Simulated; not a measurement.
# GdCu$_{2}$: geometry relaxation (part 1 of 2)

- system: GdCu$_{2}$ (Imma, 6 atoms in the cell)
- method: DFT PBE, scalar-relativistic, plane waves, PAW, spin-polarised

The structure derives from a Materials Project entry. Figures and captions count atoms from 1; the log counts them from 0 in places.

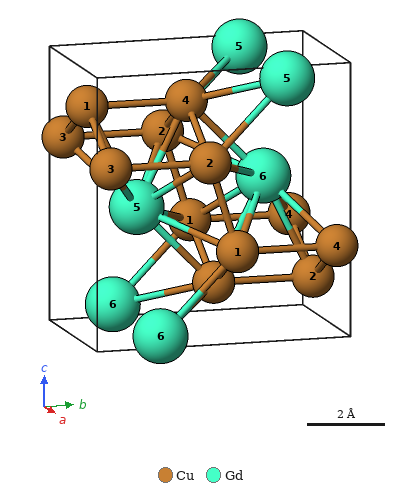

*The starting structure (ball-and-stick view of the cell 2 times as large as that of the calculation, set on its symmetry axes, seen slightly off an axis; atoms are numbered from 1 in the order of the input). An atom can appear more than once, as a periodic image.*

Near neighbours in the periodic cell (some may lie outside the picture): Cu has 4 Cu at 2.49 to 2.71 Å and 6 Gd at 2.97 to 3.14 Å; Gd has 12 Cu at 2.97 to 3.14 Å.

## Input
```yaml
crystal:
  lattice:
    - [-2.15887321, 3.45258904, 3.64874378]
    - [2.15887321, -3.45258904, 3.64874378]
    - [2.15887321, 3.45258904, -3.64874378]
  atoms:
    - { symbol: Cu, position: [0.88900312, 0.33500907, 0.55399405] }
    - { symbol: Cu, position: [0.11099688, 0.66499093, 0.44600595] }
    - { symbol: Cu, position: [0.71898498, 0.66499093, 0.05399405] }
    - { symbol: Cu, position: [0.28101502, 0.33500907, 0.94600595] }
    - { symbol: Gd, position: [0.7066358, 0.9566358, 0.75], spin: 7.69 }
    - { symbol: Gd, position: [0.2933642, 0.0433642, 0.25], spin: 7.69 }
basis:
  ecutwfc: 420
kpoints:
  mp_grid: { grid: [8, 8, 8] }
hamiltonian:
  xc: pbe
scf:
  occupations: { method: gaussian, width: 0.05 }
  lower_state_search: "off"
output:
  forces: true
  stress: true
  eigenvalues: true
  populations: true
  hubbard: { sites: [{ species: Gd, l: f }] }
  write_density: true
  write_potential: true
  elf: true
  volumetric_format: npy
magnetization:
  spin_polarized: true
relax:
  adjacent_minimum: "off"
  f_tol: 0.005
  max_steps: 80
  cell: { stress_tol: 0.05 }
```

Launch command:
```bash
dft run input.yaml --threads 8 --pin off --max-ram 14336MiB --backend cpu --events-out ev --progress --plain --runs-dir out
```

## What the program printed
```
Gd: projections on atomic orbitals take those of the free atom [Kr 4d10] 4f7 5s2 5p6 5d1 6s2, of charge +0.00 (hamiltonian.pseudopotentials.projection_atoms); the dataset's partial waves leave at most 2.5e-4 of an orbital's norm unspanned inside its sphere
Engine: dft, aarch64-unknown-linux-gnu
Pseudopotentials: kind: paw
Pseudopotential: Cu, paw, valence charge 19, recommended cutoff 420 eV (normal), Cu.paw
Pseudopotential: Gd, paw, valence charge 18, recommended cutoff 420 eV (normal), Gd.paw
Functional definition: PBE
  parameter kappa = 0.804
  parameter beta = 0.06672455060314922
  exchange = pbe_x(kappa = kappa, mu = beta*pi^2/3)
  correlation = pbe_c(beta = beta)
Crystal: 6 atoms, lattice volume = 108.787 Å³
Basis set: ecut = 420 eV, 2129 PW (Γ), exchange–correlation on 80×80×80 points (8 copies of the dense FFT grid, shifted against one another)
Bands: 77, of which v1, the nominal top of the filled ones, is band 56 counted from 1 (55 counted from 0)
Symmetry: 8 space group operations
Space group: Imma (ITA 74), of the structure as read, at distance tolerance 4.8e-5 Å
Magnetic group: BNS 74.554 (UNI 652), of the structure as read, at distance tolerance 4.8e-5 Å
k-points: 95 of 512
Non-local potential: Cu, projectors of the file, l = 0: 3, l = 1: 2, l = 2: 3, l = 3: 1
Non-local potential: Gd, projectors of the file, l = 0: 3, l = 1: 2, l = 2: 2, l = 3: 3
PAW form: soft (Blöchl's): semilocal exchange-correlation on the pseudo side does not see the compensation charge
PAW one-centre angular grid: Cu, 590 points (default); XC on 64 Gauss nodes
PAW one-centre angular grid: Gd, 590 points (default); XC on 64 Gauss nodes
Initial density: superposition of atomic densities (chi_scale 0.1, normalization cell, long waves kept (reshape's long-wave potential 0.00 eV rms))
Starting moments: Σ|m| = 15.38 μB on 2 of 6 sites
Initial wavefunctions: pseudopotential atomic-orbital guess
Functional: x = pbe(κ = 0.804, μ = 0.2195149727645171), c = pbe(β = 0.06672455060314922)
SCF iter   1: F=—  HF=-45213.699031 eV  |F-HF|=—  |Δ(HF+E_count)|=         —  Δρ=8.52e-1 (↑5.96e-1 ↓8.52e-1)  dr2=2.19e3  dr2_m=5.90e1  M=2.694 μB ∫|m|=2.959 μB  β_m=0.02  ethr=3.10e-3  ⟨swp⟩=5.4  Hψ=44649  notcnv=0  defer=169
Mixer restart at iter 1: flushing history
preconditioner: auto → Kerker (q_TF=auto, 2.742 Å⁻¹)  [metal: Δε(μ)=0.000 eV  Ē_g=8.626 eV  σ=0.050 eV  W_gap=0.00  n_scr=40 (ndim 8)  ℏωp=31.0 eV  f_vac=0.000  D(μ)=12.64/eV (n_scr^D=162)]
spin=Collinear: Kerker preconditioning applied to the charge; magnetization (m = ρ↑ − ρ↓) channel mixes plain (no charge-response kernel on spin).
SCF iter   2: F=—  HF=-45175.134083 eV  |F-HF|=—  |Δ(HF+E_count)|=    3.86e1  Δρ=3.14e-1 (↑3.14e-1 ↓2.78e-1)  dr2=2.93e2  dr2_m=1.40e1  M=12.831 μB ∫|m|=13.327 μB  β_m=0.17  ethr=3.10e-3  ⟨swp⟩=3.4  Hψ=28331  notcnv=0  defer=1835
Mixer restart at iter 2: flushing history
SCF iter   3: F=—  HF=-45168.642083 eV  |F-HF|=—  |Δ(HF+E_count)|=    6.49e0  Δρ=2.16e-1 (↑1.12e-1 ↓2.16e-1)  dr2=1.23e1  dr2_m=2.53e1  M=15.284 μB ∫|m|=15.416 μB  β_m=0.30  ethr=3.10e-3  ⟨swp⟩=3.7  Hψ=38735  notcnv=0  defer=1387
Mixer restart at iter 3: flushing history
SCF iter   4: F=—  HF=-45165.367063 eV  |F-HF|=—  |Δ(HF+E_count)|=    3.28e0  Δρ=1.64e-1 (↑9.00e-2 ↓1.64e-1)  dr2=5.36e0  dr2_m=1.56e1  M=15.326 μB ∫|m|=15.503 μB  β_m=0.60  ethr=3.10e-3  ⟨swp⟩=2.6  Hψ=28577  notcnv=0  defer=1458
Mixer restart at iter 4: flushing history
SCF iter   5: F=—  HF=-45161.873412 eV  |F-HF|=—  |Δ(HF+E_count)|=    3.49e0  Δρ=8.15e-2 (↑4.17e-2 ↓8.15e-2)  dr2=2.97e0  dr2_m=3.39e0  M=14.962 μB ∫|m|=15.181 μB  β_m=1.00  ethr=3.10e-3  ⟨swp⟩=2.7  Hψ=28824  notcnv=0  defer=1492
SCF iter   6: F=—  HF=-45161.533543 eV  |F-HF|=—  |Δ(HF+E_count)|=   3.40e-1  Δρ=1.81e-2 (↑1.64e-2 ↓1.81e-2)  dr2=1.46e0  dr2_m=1.77e-2  M=14.343 μB ∫|m|=14.492 μB  β_m=0.30  ethr=2.65e-3  ⟨swp⟩=2.5  Hψ=26097  notcnv=0  defer=1502
Mixer restart at iter 6: flushing history
spin-set hold released at iteration 6 (site moments contracting): the magnetisation degrees of freedom join the quasi-Newton model from the next iteration; the mixer history was flushed
SCF iter   7: F=—  HF=-45164.044944 eV  |F-HF|=—  |Δ(HF+E_count)|=    2.51e0  Δρ=1.69e-2 (↑1.06e-2 ↓1.69e-2)  dr2=6.04e-1  dr2_m=1.94e-2  M=14.579 μB ∫|m|=14.697 μB  β_m=0.65  ethr=1.31e-3  ⟨swp⟩=2.5  Hψ=21505  notcnv=0  defer=1521
SCF iter   8: F=—  HF=-45170.333124 eV  |F-HF|=—  |Δ(HF+E_count)|=    6.29e0  Δρ=2.33e-1 (↑6.98e-2 ↓2.33e-1)  dr2=8.01e1  dr2_m=1.14e1  M=10.722 μB ∫|m|=10.730 μB  β_m=0.39  ethr=5.39e-4  ⟨swp⟩=4.0  Hψ=36621  notcnv=0  defer=1536  recentre
SCF iter   9: F=—  HF=-45166.726965 eV  |F-HF|=—  |Δ(HF+E_count)|=    3.61e0  Δρ=1.76e-2 (↑9.18e-3 ↓1.76e-2)  dr2=6.59e-1  dr2_m=3.70e-2  M=14.559 μB ∫|m|=14.626 μB  β_m=0.47  ethr=5.39e-4  ⟨swp⟩=4.4  Hψ=37003  notcnv=0  defer=1697
SCF iter  10: F=—  HF=-45166.759729 eV  |F-HF|=—  |Δ(HF+E_count)|=   3.28e-2  Δρ=1.80e-2 (↑1.19e-2 ↓1.80e-2)  dr2=7.36e-1  dr2_m=4.10e-2  M=14.526 μB ∫|m|=14.578 μB  β_m=0.46  ethr=5.39e-4  ⟨swp⟩=2.3  Hψ=19534  notcnv=0  defer=1517
SCF iter  11: F=—  HF=-45166.688582 eV  |F-HF|=—  |Δ(HF+E_count)|=   7.11e-2  Δρ=1.24e-2 (↑2.98e-3 ↓1.24e-2)  dr2=2.32e-1  dr2_m=3.67e-2  M=14.477 μB ∫|m|=14.522 μB  β_m=0.40  ethr=5.39e-4  ⟨swp⟩=2.1  Hψ=19319  notcnv=0  defer=1518
SCF iter  12: F=—  HF=-45166.668622 eV  |F-HF|=—  |Δ(HF+E_count)|=   2.00e-2  Δρ=1.02e-2 (↑1.91e-3 ↓1.02e-2)  dr2=1.43e-1  dr2_m=2.66e-2  M=14.457 μB ∫|m|=14.503 μB  β_m=0.37  ethr=2.07e-4  ⟨swp⟩=1.5  Hψ=14991  notcnv=0  defer=1518
SCF iter  13: F=—  HF=-45166.641420 eV  |F-HF|=—  |Δ(HF+E_count)|=   2.72e-2  Δρ=2.40e-3 (↑8.59e-4 ↓2.40e-3)  dr2=6.17e-3  dr2_m=2.36e-3  M=14.383 μB ∫|m|=14.427 μB  β_m=0.56  ethr=1.28e-4  ⟨swp⟩=2.6  Hψ=23008  notcnv=0  defer=1518
SCF iter  14: F=—  HF=-45166.640320 eV  |F-HF|=—  |Δ(HF+E_count)|=   1.10e-3  Δρ=5.27e-4 (↑3.24e-4 ↓5.27e-4)  dr2=3.84e-4  dr2_m=7.78e-5  M=14.361 μB ∫|m|=14.404 μB  β_m=0.63  ethr=5.51e-6  ⟨swp⟩=2.0  Hψ=19795  notcnv=0  defer=1510
SCF iter  15: F=—  HF=-45166.641270 eV  |F-HF|=—  |Δ(HF+E_count)|=   9.50e-4  Δρ=1.08e-3 (↑2.77e-4 ↓1.08e-3)  dr2=2.01e-3  dr2_m=2.67e-4  M=14.371 μB ∫|m|=14.415 μB  β_m=0.63  ethr=3.43e-7  ⟨swp⟩=2.0  Hψ=22305  notcnv=0  defer=1510
SCF iter  16: F=—  HF=-45166.640933 eV  |F-HF|=—  |Δ(HF+E_count)|=   3.37e-4  Δρ=1.67e-4 (↑7.91e-5 ↓1.67e-4)  dr2=2.68e-5  dr2_m=5.79e-6  M=14.353 μB ∫|m|=14.395 μB  β_m=0.72  ethr=3.43e-7  ⟨swp⟩=2.0  Hψ=20824  notcnv=0  defer=1510
SCF iter  17: F=—  HF=-45166.640934 eV  |F-HF|=—  |Δ(HF+E_count)|=   8.81e-7  Δρ=3.20e-5 (↑3.20e-5 ↓3.07e-5)  dr2=3.98e-6  dr2_m=2.58e-7  M=14.353 μB ∫|m|=14.395 μB  β_m=0.71  ethr=2.40e-8  ⟨swp⟩=2.2  Hψ=19891  notcnv=0  defer=1510
SCF iter  18: F=—  HF=-45166.640934 eV  |F-HF|=—  |Δ(HF+E_count)|=   1.28e-8  Δρ=3.57e-5 (↑2.79e-5 ↓3.57e-5)  dr2=2.99e-6  dr2_m=3.47e-8  M=14.352 μB ∫|m|=14.394 μB  β_m=0.57  ethr=3.55e-9  ⟨swp⟩=2.1  Hψ=21160  notcnv=0  defer=1510
SCF iter  19: F=—  HF=-45166.640934 eV  |F-HF|=—  |Δ(HF+E_count)|=   4.28e-7  Δρ=1.00e-5 (↑6.50e-6 ↓1.00e-5)  dr2=2.34e-7  dr2_m=1.13e-8  M=14.352 μB ∫|m|=14.394 μB  β_m=0.70  ethr=2.67e-9  ⟨swp⟩=2.0  Hψ=16398  notcnv=0  defer=1510
SCF iter  20: F=-45166.640934 eV  HF=-45166.640934 eV  |F-HF|=3.21e-8  |Δ(HF+E_count)|=   4.73e-9  Δρ=7.12e-6 (↑2.57e-6 ↓7.12e-6)  dr2=7.90e-8  dr2_m=1.31e-8  M=14.352 μB ∫|m|=14.394 μB  ethr=8.93e-11  ⟨swp⟩=15.6  Hψ=105613  notcnv=0
SCF 1 converged in 20 iterations: F = -45166.640934 eV  dr2 = 7.90e-8
  greatest PAW one-centre occupation: 1.000 electrons in one spin orbital (limit 2), on the Cu atom at site 3 (counted from 0), in its partial waves of l = 0
relax step   1: F+E_penalty+E_count = -45166.64093377 eV  Δ(F+E_penalty+E_count) = +0.000e0 eV  max|allowed force component| = 2.019e-2 eV/Å  Δτ_max = 0.0000 Å  P = +1.390 GPa  Ω = 108.787 Å³  (20 SCF iters, dr2 threshold 1.00e-7 eV, accepted)
Crystal: 6 atoms, lattice volume = 110.765 Å³
Basis set: ecut = 420 eV, 2165 PW (Γ), exchange–correlation on 80×80×80 points (8 copies of the dense FFT grid, shifted against one another)
Initial density: handed on by an earlier stage of this run
Starting moments: Σ|m| = 15.38 μB on 2 of 6 sites; this step starts from the density that it was given
Initial wavefunctions: those handed on with the density
iter 1 solved again at ethr=6.85e-5 eV; its pass at ethr=3.10e-3 eV (dr2=7.67e-2 eV) is discarded
SCF iter   1: F=—  HF=-45166.655029 eV  |F-HF|=—  |Δ(HF+E_count)|=         —  Δρ=6.23e-3 (↑5.81e-3 ↓6.23e-3)  dr2=7.69e-2  dr2_m=1.56e-2  M=14.327 μB ∫|m|=14.363 μB  β_m=0.30  ethr=6.85e-5  ⟨swp⟩=2.0  Hψ=57045  notcnv=0
preconditioner: auto → Kerker (q_TF=auto, 2.733 Å⁻¹)  [metal: Δε(μ)=0.003 eV  Ē_g=9.202 eV  σ=0.050 eV  W_gap=0.04  n_scr=40 (ndim 8)  ℏωp=30.8 eV  f_vac=0.000  D(μ)=4.36/eV (n_scr^D=36)]
spin=Collinear: Kerker preconditioning applied to the charge; magnetization (m = ρ↑ − ρ↓) channel mixes plain (no charge-response kernel on spin).
SCF iter   2: F=—  HF=-45166.648052 eV  |F-HF|=—  |Δ(HF+E_count)|=   6.98e-3  Δρ=3.53e-3 (↑2.69e-3 ↓3.53e-3)  dr2=3.17e-3  dr2_m=8.82e-3  M=14.322 μB ∫|m|=14.363 μB  β_m=0.32  ethr=6.85e-5  ⟨swp⟩=2.0  Hψ=22898  notcnv=0
SCF iter   3: F=—  HF=-45166.648019 eV  |F-HF|=—  |Δ(HF+E_count)|=   3.29e-5  Δρ=2.33e-3 (↑2.06e-3 ↓2.33e-3)  dr2=5.24e-3  dr2_m=4.14e-3  M=14.336 μB ∫|m|=14.376 μB  β_m=0.45  ethr=2.83e-6  ⟨swp⟩=2.0  Hψ=26452  notcnv=0
SCF iter   4: F=—  HF=-45166.648849 eV  |F-HF|=—  |Δ(HF+E_count)|=   8.30e-4  Δρ=8.28e-4 (↑5.42e-4 ↓8.28e-4)  dr2=8.11e-4  dr2_m=1.80e-4  M=14.337 μB ∫|m|=14.379 μB  β_m=0.42  ethr=2.83e-6  ⟨swp⟩=2.0  Hψ=23836  notcnv=0
SCF iter   5: F=—  HF=-45166.648885 eV  |F-HF|=—  |Δ(HF+E_count)|=   3.62e-5  Δρ=4.46e-4 (↑4.46e-4 ↓3.80e-4)  dr2=3.08e-4  dr2_m=1.79e-5  M=14.346 μB ∫|m|=14.388 μB  β_m=0.71  ethr=7.24e-7  ⟨swp⟩=2.0  Hψ=18088  notcnv=0
SCF iter   6: F=—  HF=-45166.648947 eV  |F-HF|=—  |Δ(HF+E_count)|=   6.20e-5  Δρ=6.47e-5 (↑4.95e-5 ↓6.47e-5)  dr2=4.81e-6  dr2_m=1.04e-6  M=14.352 μB ∫|m|=14.395 μB  β_m=0.78  ethr=2.75e-7  ⟨swp⟩=2.0  Hψ=19078  notcnv=0
SCF iter   7: F=—  HF=-45166.648960 eV  |F-HF|=—  |Δ(HF+E_count)|=   1.32e-5  Δρ=4.95e-5 (↑3.14e-5 ↓4.95e-5)  dr2=6.12e-6  dr2_m=1.90e-7  M=14.352 μB ∫|m|=14.396 μB  β_m=0.89  ethr=4.30e-9  ⟨swp⟩=2.0  Hψ=24058  notcnv=0
SCF iter   8: F=—  HF=-45166.648961 eV  |F-HF|=—  |Δ(HF+E_count)|=   4.95e-7  Δρ=1.55e-5 (↑7.86e-6 ↓1.55e-5)  dr2=6.58e-7  dr2_m=3.46e-8  M=14.353 μB ∫|m|=14.397 μB  β_m=0.93  ethr=4.30e-9  ⟨swp⟩=1.7  Hψ=19000  notcnv=0
SCF iter   9: F=-45166.648961 eV  HF=-45166.648961 eV  |F-HF|=7.41e-9  |Δ(HF+E_count)|=   1.16e-8  Δρ=2.73e-6 (↑1.91e-6 ↓2.73e-6)  dr2=1.61e-8  dr2_m=2.35e-9  M=14.353 μB ∫|m|=14.397 μB  ethr=5.36e-10  ⟨swp⟩=9.4  Hψ=97650  notcnv=0
the search or the solves at the SCF's close seem to have found levels that the self-consistency loop had missed (the run counts 1). By its estimate they hold under 1e-12 electrons; where the run keeps them, the occupations were computed again with them
SCF 2 converged in 9 iterations: F = -45166.648961 eV  dr2 = 1.61e-8
[... from here on the iterations of each SCF are left out, up to the last one ...]
relax step   2: F+E_penalty+E_count = -45166.64896067 eV  Δ(F+E_penalty+E_count) = -8.027e-3 eV  max|allowed force component| = 2.424e-2 eV/Å  Δτ_max = 0.0056 Å  P = -0.085 GPa  Ω = 110.765 Å³  energy of the carried Pulay correction = -7.191e-4 eV  (9 SCF iters, dr2 threshold 6.00e-7 eV, accepted)
Crystal: 6 atoms, lattice volume = 110.633 Å³
preconditioner: auto → Kerker (q_TF=auto, 2.734 Å⁻¹)  [metal: Δε(μ)=0.014 eV  Ē_g=9.155 eV  σ=0.050 eV  W_gap=0.15  n_scr=40 (ndim 8)  ℏωp=30.8 eV  f_vac=0.000  D(μ)=4.24/eV (n_scr^D=36)]
spin=Collinear: Kerker preconditioning applied to the charge; magnetization (m = ρ↑ − ρ↓) channel mixes plain (no charge-response kernel on spin).
SCF 3 converged in 9 iterations: F = -45166.649886 eV  dr2 = 4.21e-9
relax step   3: F+E_penalty+E_count = -45166.64988643 eV  Δ(F+E_penalty+E_count) = -9.258e-4 eV  max|allowed force component| = 2.470e-2 eV/Å  Δτ_max = 0.0069 Å  P = -0.003 GPa  Ω = 110.633 Å³  energy of the carried Pulay correction = -6.715e-4 eV  (9 SCF iters, dr2 threshold 2.29e-7 eV, accepted)
Crystal: 6 atoms, lattice volume = 110.627 Å³
Basis set: ecut = 420 eV, 2173 PW (Γ), exchange–correlation on 80×80×80 points (8 copies of the dense FFT grid, shifted against one another)
preconditioner: auto → Kerker (q_TF=auto, 2.734 Å⁻¹)  [metal: Δε(μ)=0.005 eV  Ē_g=9.157 eV  σ=0.050 eV  W_gap=0.06  n_scr=40 (ndim 8)  ℏωp=30.8 eV  f_vac=0.000  D(μ)=4.24/eV (n_scr^D=36)]
spin=Collinear: Kerker preconditioning applied to the charge; magnetization (m = ρ↑ − ρ↓) channel mixes plain (no charge-response kernel on spin).
SCF 4 converged in 9 iterations: F = -45166.650096 eV  dr2 = 1.17e-9
relax step   4: F+E_penalty+E_count = -45166.65009636 eV  Δ(F+E_penalty+E_count) = -2.099e-4 eV  max|allowed force component| = 7.306e-3 eV/Å  Δτ_max = 0.0073 Å  P = -0.007 GPa  Ω = 110.627 Å³  energy of the carried Pulay correction = -6.696e-4 eV  (9 SCF iters, dr2 threshold 3.81e-8 eV, accepted)
Crystal: 6 atoms, lattice volume = 110.612 Å³
preconditioner: auto → Kerker (q_TF=auto, 2.734 Å⁻¹)  [metal: Δε(μ)=0.005 eV  Ē_g=9.159 eV  σ=0.050 eV  W_gap=0.06  n_scr=40 (ndim 8)  ℏωp=30.8 eV  f_vac=0.000  D(μ)=4.19/eV (n_scr^D=36)]
spin=Collinear: Kerker preconditioning applied to the charge; magnetization (m = ρ↑ − ρ↓) channel mixes plain (no charge-response kernel on spin).
SCF 5 converged in 8 iterations: F = -45166.650145 eV  dr2 = 1.31e-9
  greatest PAW one-centre occupation: 1.000 electrons in one spin orbital (limit 2), on the Cu atom at site 1 (counted from 0), in its partial waves of l = 0
relax step   5: F+E_penalty+E_count = -45166.65014480 eV  Δ(F+E_penalty+E_count) = -4.844e-5 eV  max|allowed force component| = 1.473e-3 eV/Å  Δτ_max = 0.0022 Å  P = -0.005 GPa  Ω = 110.612 Å³  energy of the carried Pulay correction = -6.641e-4 eV  (8 SCF iters, dr2 threshold 3.34e-9 eV, accepted)
Initial wavefunctions: pseudopotential atomic-orbital guess (no wavefunctions were taken with the density)
iter 1 solved again at ethr=1.29e-8 eV; its pass at ethr=3.10e-3 eV (dr2=1.45e-5 eV) is discarded
SCF iter   1: F=—  HF=-45166.649877 eV  |F-HF|=—  |Δ(HF+E_count)|=         —  Δρ=2.13e-4 (↑2.13e-4 ↓2.13e-4)  dr2=4.27e-6  dr2_m=9.20e-8  M=14.347 μB ∫|m|=14.393 μB  β_m=0.30  ethr=1.29e-8  ⟨swp⟩=4.0  Hψ=101547  notcnv=0
preconditioner: auto → Kerker (q_TF=auto, 2.734 Å⁻¹)  [metal: Δε(μ)=0.006 eV  Ē_g=9.160 eV  σ=0.050 eV  W_gap=0.07  n_scr=40 (ndim 8)  ℏωp=30.8 eV  f_vac=0.000  D(μ)=4.20/eV (n_scr^D=36)]
spin=Collinear: Kerker preconditioning applied to the charge; magnetization (m = ρ↑ − ρ↓) channel mixes plain (no charge-response kernel on spin).
SCF iter   2: F=—  HF=-45166.650344 eV  |F-HF|=—  |Δ(HF+E_count)|=   4.67e-4  Δρ=1.51e-4 (↑1.50e-4 ↓1.51e-4)  dr2=2.33e-6  dr2_m=5.18e-8  M=14.348 μB ∫|m|=14.393 μB  β_m=0.63  ethr=3.81e-9  ⟨swp⟩=1.0  Hψ=14630  notcnv=0
SCF iter   3: F=—  HF=-45166.650799 eV  |F-HF|=—  |Δ(HF+E_count)|=   4.54e-4  Δρ=3.62e-5 (↑3.37e-5 ↓3.62e-5)  dr2=2.67e-6  dr2_m=3.32e-8  M=14.347 μB ∫|m|=14.392 μB  β_m=0.45  ethr=2.08e-9  ⟨swp⟩=2.0  Hψ=20707  notcnv=0
SCF iter   4: F=—  HF=-45166.650804 eV  |F-HF|=—  |Δ(HF+E_count)|=   5.46e-6  Δρ=1.91e-6 (↑1.84e-6 ↓1.91e-6)  dr2=8.51e-9  dr2_m=1.34e-10  M=14.347 μB ∫|m|=14.393 μB  β_m=0.53  ethr=2.08e-9  ⟨swp⟩=2.1  Hψ=20143  notcnv=0
SCF iter   5: F=—  HF=-45166.650804 eV  |F-HF|=—  |Δ(HF+E_count)|=   1.35e-8  Δρ=1.24e-6 (↑1.24e-6 ↓1.17e-6)  dr2=2.65e-9  dr2_m=2.77e-11  M=14.347 μB ∫|m|=14.393 μB  β_m=0.47  ethr=7.60e-12  ⟨swp⟩=2.1  Hψ=22449  notcnv=0
SCF iter   6: F=—  HF=-45166.650804 eV  |F-HF|=—  |Δ(HF+E_count)|=   2.18e-7  Δρ=8.95e-7 (↑8.95e-7 ↓8.84e-7)  dr2=1.65e-9  dr2_m=5.07e-11  M=14.347 μB ∫|m|=14.393 μB  β_m=0.74  ethr=2.37e-12  ⟨swp⟩=2.0  Hψ=22269  notcnv=0
SCF iter   7: F=—  HF=-45166.650804 eV  |F-HF|=—  |Δ(HF+E_count)|=  6.69e-10  Δρ=8.97e-7 (↑8.65e-7 ↓8.97e-7)  dr2=2.55e-9  dr2_m=1.44e-11  M=14.347 μB ∫|m|=14.393 μB  β_m=0.74  ethr=1.47e-12  ⟨swp⟩=2.0  Hψ=21855  notcnv=0
SCF iter   8: F=-45166.650804 eV  HF=-45166.650804 eV  |F-HF|=3.64e-11  |Δ(HF+E_count)|=  2.91e-10  Δρ=6.40e-8 (↑6.40e-8 ↓6.17e-8)  dr2=2.79e-11  dr2_m=1.30e-13  M=14.347 μB ∫|m|=14.393 μB  ethr=1.00e-12  ⟨swp⟩=5.4  Hψ=76140  notcnv=0
SCF 6 converged in 8 iterations: F = -45166.650804 eV  dr2 = 2.79e-11
relax step   6: F+E_penalty+E_count = -45166.65080432 eV  Δ(F+E_penalty+E_count) = -6.595e-4 eV  max|allowed force component| = 1.484e-3 eV/Å  Δτ_max = 0.0000 Å  P = -0.008 GPa  Ω = 110.612 Å³  stress off target by 1.33e-2 GPa  SCF on the basis re-selected at this cell (its energy is not comparable with the rows above)  (8 SCF iters)
```

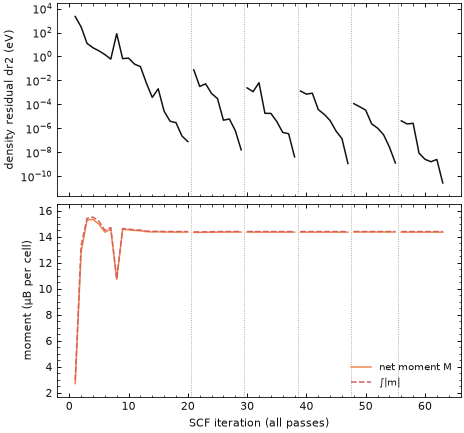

*Convergence of the self-consistent field: density residual dr2 and magnetic moment against the SCF iteration. The dotted lines part the SCF passes of the relaxation: geometry steps, rejected trials and re-solves on a re-selected basis.*

The 6 passes take 8 to 20 iterations each, 63 in all. The net moment goes from 2.7 to 14.3 μB per cell.

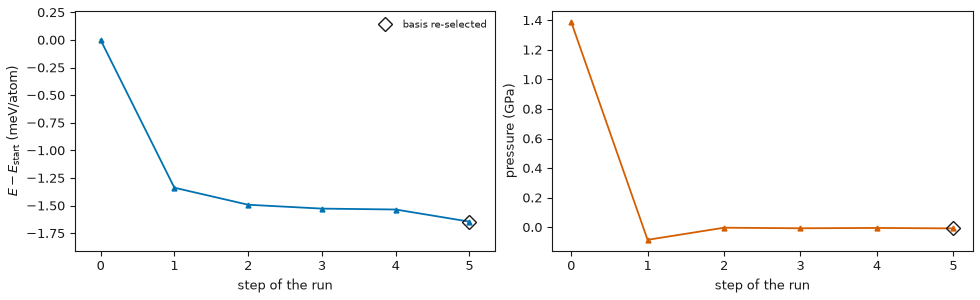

*Progress of the relaxation, step by step (the first geometry is step 0 here and step 1 in the log).*

Cost: the PBE cell relaxation behind this (6 atoms in its input) took 1.7 min of wall time on 8 threads of Arm Neoverse V2, with a peak memory of 1.5 GiB. The host was shared, and the program was a development build.
